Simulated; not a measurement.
# CuCH₃ (singlet): correlated methods under varied settings at distance Cu1–C2 = 3.552 Å

What do other methods and options give for CuCH₃ (singlet) at this geometry, and how long do they take?

Computed with an electronic-structure code, Gaussian basis. Level: the settings change from run to run.

17 further runs of the same task are left out: 17 that didn't finish.

## 1. The geometry

The geometry derives from a PBE0/def2-TZVP stationary point (not a proven minimum). One bond is set to the value named and the two fragments are kept rigid.

5 atoms, charge 0, spin multiplicity 1.

Atoms are counted from 1 here; the program's logs count them from 0.

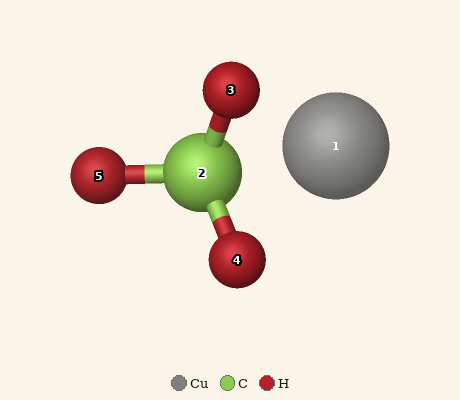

The geometry (copper grey, carbon green, hydrogen red); atoms are numbered from 1 in the order of the file.

## 2. HF/STO-3G

in.yaml reads:

```yaml
crystal:
  periodic: [false, false, false]
  atoms:
    - {symbol: Cu, position_ang: [-0.693045, 0.005347, 0.004255]}
    - {symbol: C, position_ang: [2.858782, -0.022058, -0.017553]}
    - {symbol: H, position_ang: [3.201340, -1.058202, -0.014564]}
    - {symbol: H, position_ang: [3.218783, 0.496368, 0.872718]}
    - {symbol: H, position_ang: [3.207724, 0.487547, -0.917271]}
basis:
  gaussian: {orbitals: STO-3G, fitting: {mean_field: def2-universal-jkfit}}
magnetization: {spin_polarized: false}
hamiltonian: {xc: hf}
accuracy: high
output: {forces: true, orbitals: {seedname: orbitals}}
```

On the command line:

```console
$ dft run in.yaml --threads 1 --pin off --events-out ev --progress --plain --max-ram 2393MiB
```

The program printed:

```text
Functional definition: HF
  name "HF"
  cite "Fock, Z. Phys. 61, 126 (1930) doi:10.1007/BF01340294"
  parent pbe
  exchange = exact_x
  correlation = 0
393 factors; integrals over basis functions are off by at most 1.5e-2 eV
mean field evaluation 1: about -44840.9924 eV, gradient 2.1e1 eV
mean field evaluation 2: about -44685.3266 eV, gradient 2.6e1 eV
mean field evaluation 4: about -45090.1914 eV, gradient 6.7e1 eV
mean field evaluation 8: about -45090.1918 eV, gradient 6.7e1 eV
mean field evaluation 16: about -45150.5299 eV, gradient 4.2e-1 eV
mean field evaluation 32: about -45150.2563 eV, gradient 1.4e0 eV
mean field evaluation 64: about -45150.2530 eV, gradient 8.5e-1 eV
mean field evaluation 96: about -45126.0300 eV, gradient 7.0e0 eV
mean field evaluation 128: about -45096.0280 eV, gradient 5.7e1 eV
mean field -45150.55895275 eV, -1659.2524373656 hartree, gradient 2.4e-8 eV, S^2 0.000000; 4 other end points of the search recorded, 0 dependent functions left out
the calculation of the forces begins
reference -45150.55895275 eV, -1659.2524373656 hartree; 19, 19 occupied and 7, 7 virtual orbitals, 393 factors
Total energy: -45150.55895275 eV, -1659.2524373656 hartree
Atom 0 at    -0.693045     0.005347     0.004255 Å, force     3.393208    -0.026181    -0.020835 eV/Å
Atom 1 at     2.858782    -0.022058    -0.017553 Å, force    -2.197262     0.016958     0.013491 eV/Å
Atom 2 at     3.201340    -1.058202    -0.014564 Å, force    -0.397971     0.091107     0.002010 eV/Å
Atom 3 at     3.218783     0.496368     0.872718 Å, force    -0.399459    -0.041317    -0.073573 eV/Å
Atom 4 at     3.207724     0.487547    -0.917271 Å, force    -0.398517    -0.040566     0.078906 eV/Å
Dipole moment:    -0.094248     0.000727     0.000579 e Å
```

Wall time 0.66 s (1 thread of Arm Neoverse V1, shared host).

## 3. CCSD(T) on RHF/def2-SVP

in.yaml, as its differences from that of step 2:

```diff
@@ -9,6 +9,5 @@
 basis:
-  gaussian: {orbitals: STO-3G, fitting: {mean_field: def2-universal-jkfit}}
+  gaussian: {orbitals: def2-SVP}
 magnetization: {spin_polarized: false}
-hamiltonian: {xc: hf}
-accuracy: high
-output: {forces: true, orbitals: {seedname: orbitals}}
+hamiltonian: {pseudopotentials: {relativity: none}}
+correlation: {method: ccsd_t, electrons: outside_noble_gas, diis_vectors: 4}
```

Launched as before.

The program printed, shortened:

```text
Functional definition: HF
  name "HF"
  cite "Fock, Z. Phys. 61, 126 (1930) doi:10.1007/BF01340294"
  parent pbe
[...]
655 factors; integrals over basis functions are off by at most 4.3e-4 eV
[...]
mean field -45664.75235102 eV, -1678.1486962190 hartree, gradient 8.0e-6 eV, S^2 0.000000; 0 other end points of the search recorded, 0 dependent functions left out; unrestricted orbitals would lower it
unrestricted determinant -45666.55354094 eV, -1678.2148887278 hartree, S^2 0.9576
10 core orbitals not correlated: weight in the atoms' cores, before any rotation towards them, 1.000 or more for the frozen orbitals, at most 0.000 for the correlated occupied ones
reference -45664.75235102 eV, -1678.1486962190 hartree; 9, 9 occupied and 41, 41 virtual orbitals, 655 factors
second order -12.59773336 eV of doubles, -0.00000000 eV of singles
cycle   1  -11.67828880 eV  change    4.1e-1 eV  update   1.3e-1
[...]
cycle  18  -12.57361558 eV  change    1.0e-5 eV  update   4.5e-6
perturbative correction -0.72949978 eV, -0.0268086225 hartree
WARN: these amplitudes may be one of several solutions (largest doubles amplitude 0.42, level shift 1.59 eV)
Total energy: -45678.05546637 eV, -1678.6375766912 hartree
```

Run time: 1.9 s. Hardware: 1 thread of Arm Neoverse V1, shared host.

From the report: correlation -13.3031 eV; T1 0.037; largest double amplitude 0.42. The report flags that the cluster equations may have other roots.

## 4. CCSD on RHF/def2-mTZVP

in.yaml, as its differences from that of step 3:

```diff
@@ -9,5 +9,6 @@
 basis:
-  gaussian: {orbitals: def2-SVP}
+  gaussian: {orbitals: def2-mTZVP}
 magnetization: {spin_polarized: false}
-hamiltonian: {pseudopotentials: {relativity: none}}
-correlation: {method: ccsd_t, electrons: outside_noble_gas, diis_vectors: 4}
+correlation: {method: ccsd, electrons: outside_noble_gas}
+scf: {lower_state_search: light}
+output: {forces: true}
```

Same command.

The program printed, shortened:

```text
Functional definition: HF
  name "HF"
  cite "Fock, Z. Phys. 61, 126 (1930) doi:10.1007/BF01340294"
  parent pbe
[...]
651 factors; integrals over basis functions are off by at most 1.1e-3 eV
[...]
mean field -45672.08132565 eV, -1678.4180310689 hartree, gradient 4.4e-6 eV, S^2 0.000000; 1 other end points of the search recorded, 0 dependent functions left out; unrestricted orbitals would lower it
unrestricted determinant -45673.85484452 eV, -1678.4832066853 hartree, S^2 0.9619
10 core orbitals not correlated: weight in the atoms' cores, before any rotation towards them, 1.000 or more for the frozen orbitals, at most 0.000 for the correlated occupied ones
reference -45672.08132565 eV, -1678.4180310689 hartree; 9, 9 occupied and 42, 42 virtual orbitals, 651 factors
second order -12.42410863 eV of doubles, -0.00000000 eV of singles
cycle   1  -10.83834994 eV  change     1.3e0 eV  update   1.6e-1
[...]
cycle  17  -12.02618827 eV  change    1.2e-5 eV  update   2.9e-6
WARN: these amplitudes may be one of several solutions (largest doubles amplitude 0.41, level shift 0.95 eV)
[...]
Total energy: -45684.10751391 eV, -1678.8599853360 hartree
Atom 0 at    -0.693045     0.005347     0.004255 Å, force     0.749059    -0.005780    -0.004599 eV/Å
Atom 1 at     2.858782    -0.022058    -0.017553 Å, force     1.188048    -0.009163    -0.007295 eV/Å
Atom 2 at     3.201340    -1.058202    -0.014564 Å, force    -0.646433    -0.090246     0.004438 eV/Å
Atom 3 at     3.218783     0.496368     0.872718 Å, force    -0.644827     0.053001     0.086197 eV/Å
Atom 4 at     3.207724     0.487547    -0.917271 Å, force    -0.645846     0.052188    -0.078742 eV/Å
Dipole moment:    -0.214085     0.001652     0.001315 e Å
```

Wall time 3.8 s (1 thread of Arm Neoverse V1, shared host).

From the report: correlation -12.0262 eV; T1 0.044; largest double amplitude 0.41. The report flags that the cluster equations may have other roots.

## 5. All runs side by side

 † marks a result that the program doubts.

```csv
level,correlated,functions,energy (eV),time
HF/STO-3G,,26,-45150.5590,0.66 s
CCSD(T) on RHF/def2-SVP †,outside noble gas,60,-45678.0555,1.9 s
CCSD on RHF/def2-mTZVP †,outside noble gas,61,-45684.1075,3.8 s
```

## 6. Results

```
quantity                            value
    runs                                3
quickest                HF/STO-3G, 0.66 s
 slowest  CCSD on RHF/def2-mTZVP †, 3.8 s
```

In words: Total energies in different bases, with other cores or another treatment of relativity can't be set against each other. CCSD on RHF/def2-mTZVP † took 6 times as long as HF/STO-3G; the jobs differ in more than the method.
